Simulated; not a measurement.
# C₂H₃F₃InN: a spread of methods and bases, part 2 of 2

Gaussian basis; the settings change from run to run. The steps go on from the part before.

## 7. RPA/def2-TZVPP

Set apart from the defaults: atoms shaken by 0.08 Å, a grid of angular degree 47, relativity set to none.

File in.yaml:

```yaml
crystal:
  periodic: [false, false, false]
  atoms:
    - {symbol: C, position_ang: [0.159865, -1.208863, 1.988425]}
    - {symbol: C, position_ang: [0.116095, -0.538207, 0.690808]}
    - {symbol: N, position_ang: [0.153785, 0.158543, -0.163751]}
    - {symbol: In, position_ang: [-0.333031, 1.254589, -2.084093]}
    - {symbol: F, position_ang: [1.640771, 1.765214, -2.488606]}
    - {symbol: F, position_ang: [-1.321312, 2.691108, -1.386486]}
    - {symbol: F, position_ang: [-1.121605, 0.093323, -3.159225]}
    - {symbol: H, position_ang: [-0.493503, -2.043076, 1.902674]}
    - {symbol: H, position_ang: [1.152744, -1.773019, 1.956878]}
    - {symbol: H, position_ang: [-0.014574, -0.612428, 2.794204]}
basis:
  gaussian: {orbitals: def2-TZVPP, final_grid: {core_spheres: 20, valence_spheres: 16, degree: 47}}
hamiltonian: {xc: {name: HF}, pseudopotentials: {relativity: none}}
correlation: {method: rpa}
```

Launch:

```bash
> dft run in.yaml --threads 4 --pin off --events-out ev --progress --plain --max-ram 11315MiB
```

Standard output:

```text
Functional definition: HF
  name "HF"
  cite "Fock, Z. Phys. 61, 126 (1930) doi:10.1007/BF01340294"
  parent pbe
  exchange = exact_x
  correlation = 0
1908 factors; integrals over basis functions are off by at most 1.2e-3 eV
mean field evaluation 1: about -16856.7664 eV, gradient 6.1e1 eV
mean field evaluation 2: about -16856.9751 eV, gradient 6.1e1 eV
mean field evaluation 4: about -16863.4152 eV, gradient 3.7e0 eV
mean field evaluation 8: about -16863.4937 eV, gradient 5.3e-1 eV
mean field -16863.49442100 eV, -619.7219894845 hartree, gradient 8.4e-6 eV, S^2 0.000000; 0 other end points of the search recorded, 0 dependent functions left out
10 core orbitals not correlated: weight in the atoms' cores, before any rotation towards them, 1.000 or more for the frozen orbitals, at most 0.000 for the correlated occupied ones
reference -16863.49442100 eV, -619.7219894845 hartree; 25, 25 occupied and 243, 243 virtual orbitals, 1908 factors
Total energy: -16910.25589324 eV, -621.4404418935 hartree
```

Wall time 8 s (4 threads of Arm Neoverse V2, shared host); peak memory 0.78 GiB.

## 8. B97/def2-SVPD

This run has high accuracy.

File in.yaml:

```yaml
crystal:
  periodic: [false, false, false]
  atoms:
    - {symbol: C, position_ang: [0.255545, -1.291435, 1.914078]}
    - {symbol: C, position_ang: [0.101240, -0.493038, 0.724450]}
    - {symbol: N, position_ang: [-0.021722, 0.139467, -0.219363]}
    - {symbol: In, position_ang: [-0.260737, 1.397288, -2.085631]}
    - {symbol: F, position_ang: [1.614716, 1.754370, -2.436458]}
    - {symbol: F, position_ang: [-1.330790, 2.831810, -1.333941]}
    - {symbol: F, position_ang: [-1.158904, 0.090421, -3.205076]}
    - {symbol: H, position_ang: [-0.470438, -2.105986, 1.902853]}
    - {symbol: H, position_ang: [1.264766, -1.705009, 1.947053]}
    - {symbol: H, position_ang: [0.089323, -0.669089, 2.794836]}
basis:
  gaussian: {orbitals: def2-SVPD}
hamiltonian: {xc: {name: B97}}
accuracy: high
output: {forces: true}
```

Same command.

Standard output, cut to the lines that bear on the results:

```text
Functional definition: B97
  name "B97"
  cite "Becke, J. Chem. Phys. 107, 8554 (1997) doi:10.1063/1.475007"
[...]
      + integral(e_c_pw_opposite_spin*poly(b97_u_opposite, cos0, cos1, cos2))
3890 factors; integrals over basis functions are off by at most 8.1e-9 eV
[...]
mean field -16928.02737635 eV, -622.0935318517 hartree, gradient 7.8e-8 eV, S^2 0.000000; 0 other end points of the search recorded, 0 dependent functions left out
[...]
reference -16928.02738015 eV, -622.0935319916 hartree; 35, 35 occupied and 150, 150 virtual orbitals, 3890 factors
Total energy: -16928.02738015 eV, -622.0935319916 hartree
Atom 0 at     0.255545    -1.291435     1.914078 Å, force     0.013465    -0.065877     0.100033 eV/Å
Atom 1 at     0.101240    -0.493038     0.724450 Å, force     0.111324    -0.585722     0.869410 eV/Å
Atom 2 at    -0.021722     0.139467    -0.219363 Å, force    -0.133064     0.693566    -1.031614 eV/Å
Atom 3 at    -0.260737     1.397288    -2.085631 Å, force     0.007972    -0.047206     0.068836 eV/Å
Atom 4 at     1.614716     1.754370    -2.436458 Å, force     0.813981     0.153442    -0.149919 eV/Å
Atom 5 at    -1.330790     2.831810    -1.333941 Å, force    -0.463457     0.621455     0.328886 eV/Å
Atom 6 at    -1.158904     0.090421    -3.205076 Å, force    -0.389090    -0.569209    -0.483880 eV/Å
Atom 7 at    -0.470438    -2.105986     1.902853 Å, force    -0.203850    -0.240515     0.011020 eV/Å
Atom 8 at     1.264766    -1.705009     1.947053 Å, force     0.288132    -0.126832     0.023563 eV/Å
Atom 9 at     0.089323    -0.669089     2.794836 Å, force    -0.045414     0.166898     0.263664 eV/Å
Dipole moment:     0.216586    -1.125930     1.674553 e Å
```

Wall time 28 s (4 threads of Arm Neoverse V2, shared host); peak memory 1.5 GiB.

Largest force 1.250 eV/Å, dipole 9.75 D.

## 9. revPBE/def2-mTZVPP

Set apart from the defaults: charge +1, multiplicity 2, D3(BJ) dispersion.

in.yaml: that of step 8 with these lines changed.

```diff
@@ -14,5 +14,6 @@
 basis:
-  gaussian: {orbitals: def2-SVPD}
-hamiltonian: {xc: {name: B97}}
-accuracy: high
+  gaussian: {orbitals: def2-mTZVPP}
+total_charge: 1
+magnetization: {spin_polarized: true, initial_magnetization: 1}
+hamiltonian: {xc: {name: revPBE}, dispersion: d3bj}
 output: {forces: true}
```

The command is unchanged.

Standard output, cut to the lines that bear on the results:

```text
Functional definition: revPBE
  name "revPBE"
  cite "Zhang & Yang, Phys. Rev. Lett. 80, 890 (1998) doi:10.1103/PhysRevLett.80.890"
  cite "Perdew, Burke & Ernzerhof, Phys. Rev. Lett. 77, 3865 (1996) doi:10.1103/PhysRevLett.77.3865"
[...]
1516 factors; their error is unknown
[...]
mean field -16931.07893081 eV, -622.2056744099 hartree, gradient 3.1e-6 eV, S^2 0.752862; 20 other end points of the search recorded, 0 dependent functions left out
[...]
reference -16931.07901351 eV, -622.2056774489 hartree; 35, 34 occupied and 150, 151 virtual orbitals, 1516 factors
Total energy: -16931.49331968 eV, -622.2209029199 hartree
Atom 0 at     0.255545    -1.291435     1.914078 Å, force     0.021615     0.104218    -0.372311 eV/Å
Atom 1 at     0.101240    -0.493038     0.724450 Å, force     0.263545    -1.403536     2.103331 eV/Å
Atom 2 at    -0.021722     0.139467    -0.219363 Å, force    -0.339007     1.558586    -2.320358 eV/Å
Atom 3 at    -0.260737     1.397288    -2.085631 Å, force     0.171882    -0.568501     0.845230 eV/Å
Atom 4 at     1.614716     1.754370    -2.436458 Å, force     1.370240     0.312496    -0.330155 eV/Å
Atom 5 at    -1.330790     2.831810    -1.333941 Å, force    -0.792558     0.938868     0.426027 eV/Å
Atom 6 at    -1.158904     0.090421    -3.205076 Å, force    -0.685749    -0.801865    -0.764637 eV/Å
Atom 7 at    -0.470438    -2.105986     1.902853 Å, force    -0.287038    -0.259297     0.024416 eV/Å
Atom 8 at     1.264766    -1.705009     1.947053 Å, force     0.352335    -0.109984     0.031569 eV/Å
Atom 9 at     0.089323    -0.669089     2.794836 Å, force    -0.075265     0.229015     0.356889 eV/Å
Dipole moment:     0.190325    -0.892831     1.334549 e Å
```

It took 1.7 min on 4 threads of Arm Neoverse V2, shared host.

Largest force 2.816 eV/Å, ⟨S²⟩ 0.753.

## 10. revPBE/def2-TZVP

Set apart from the defaults: a grid of angular degree 11, D3(BJ) with three-body dispersion, the search for lower states set to light.

in.yaml: that of step 9 with these lines changed.

```diff
@@ -14,6 +14,4 @@
 basis:
-  gaussian: {orbitals: def2-mTZVPP}
-total_charge: 1
-magnetization: {spin_polarized: true, initial_magnetization: 1}
-hamiltonian: {xc: {name: revPBE}, dispersion: d3bj}
-output: {forces: true}
+  gaussian: {orbitals: def2-TZVP, final_grid: {core_spheres: 5, valence_spheres: 4, degree: 11}}
+hamiltonian: {xc: {name: revPBE}, dispersion: d3bjatm}
+scf: {lower_state_search: light}
```

The command is unchanged.

Standard output:

```text
Functional definition: revPBE
  name "revPBE"
  cite "Zhang & Yang, Phys. Rev. Lett. 80, 890 (1998) doi:10.1103/PhysRevLett.80.890"
  cite "Perdew, Burke & Ernzerhof, Phys. Rev. Lett. 77, 3865 (1996) doi:10.1103/PhysRevLett.77.3865"
  parameter kappa = 1.245
  parameter beta = 0.06672455060314922
  exchange = pbe_x(kappa = kappa, mu = beta*pi^2/3)
  correlation = pbe_c(beta = beta)
1503 factors; their error is unknown
mean field evaluation 1: about -16926.6974 eV, gradient 9.7e1 eV
mean field evaluation 2: about -16862.3240 eV, gradient 2.2e2 eV
mean field evaluation 4: about -16942.4283 eV, gradient 8.1e0 eV
mean field evaluation 8: about -16942.5735 eV, gradient 9.5e-2 eV
mean field evaluation 16: about -16942.5849 eV, gradient 1.4e-2 eV
mean field -16942.58490566 eV, -622.6285111865 hartree, gradient 4.3e-5 eV, S^2 0.000000; 0 other end points of the search recorded, 0 dependent functions left out
reference -16942.58499485 eV, -622.6285144641 hartree; 35, 35 occupied and 219, 219 virtual orbitals, 1503 factors
Total energy: -16942.99923232 eV, -622.6437374104 hartree
```

Wall time 1.4 s (4 threads of Arm Neoverse V2, shared host).

## 11. All runs side by side

```tsv
level	charge	multiplicity	geometry	functions	energy (eV)	time
wB97M-V/def2-TZVPD	0	3	shaken	314	-16932.214	3.1 min
RPBE/x2c-TZVPPall	0	1	relaxed	288	-171808.783	3.1 s
PBEsol/def2-SVPD	0	1	shaken, point charge	185	-16874.686	2.4 s
revPBE/def2-TZVPD	0	1	shaken	314	-16942.223	11 s
SVWN5/def2-TZVPD	0	3	shaken	314	-16847.665	44 s
RPA/def2-TZVPP	0	1	shaken	278	-16910.256	8 s
B97/def2-SVPD	0	1	relaxed	185	-16928.027	28 s
revPBE/def2-mTZVPP	1	2	relaxed	185	-16931.493	1.7 min
revPBE/def2-TZVP	0	1	relaxed	254	-16942.999	1.4 s
```

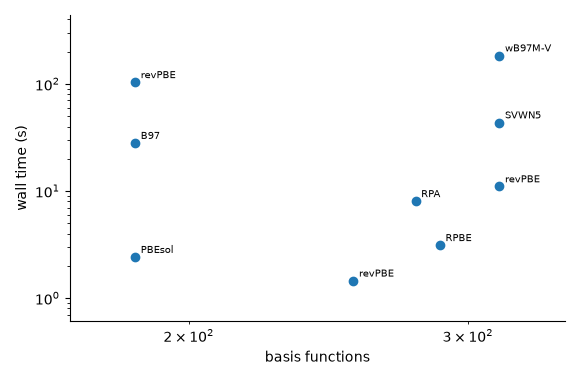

Wall time against the number of basis functions (shared host).

## 12. Outcome

What follows sums up all 2 parts.

| quantity | value |
| --- | --- |
| runs | 9 |
| quickest | revPBE/def2-TZVP, 1.4 s |
| slowest | wB97M-V/def2-TZVPD, 3.1 min |
| spread of total energies, same state and geometry | 154880.8 eV |

What this shows: Run time spans a factor of 127, from revPBE/def2-TZVP to wB97M-V/def2-TZVPD. The jobs differ in tasks and options as well as level. The totals spread over 154881 eV; they can't be compared across methods or bases. Some of these runs are scalar-relativistic and others not, which shifts the totals of all-electron atoms past neon by several eV an atom and more; core potentials, where a basis has them, take the core out of the total altogether. At the PBE0-D4/def2-TZVP geometry and in the same state, the sound runs without point charges leave forces up to 1.25 eV/Å (B97/def2-SVPD).
